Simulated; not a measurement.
# Surface and inner atoms of Na: density of states

A free-standing slab of Na with (311) faces, 18 atomic layers thick. Calculated with the PBE functional (a plane-wave cutoff of 420 eV and 8 × 8 × 1 k-points). Curves are smoothed (Gaussian, σ = 0.15 eV).

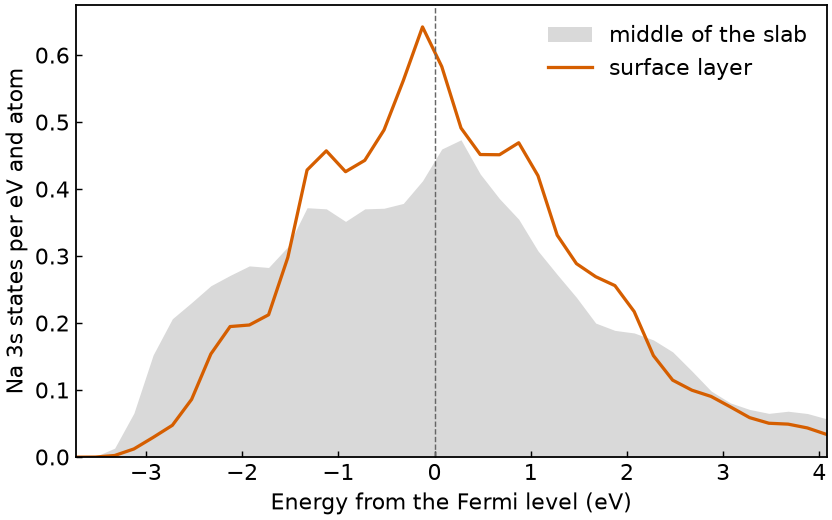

In the range drawn the filled Na 3s states of a surface atom lie at −0.99 eV on average, those of an atom in the middle of the slab at −1.34 eV. At the Fermi level the surface atom has 0.61 Na 3s states per eV, the inner one 0.44.

So thin a slab has no true bulk in its middle.

Measured cost: 6 min on 4 threads of Arm Neoverse N1, shared host (SCF, states at listed k-points and DOS, PBE, Na, 18 atoms, k-mesh 8×8×1, cutoff 420 eV).
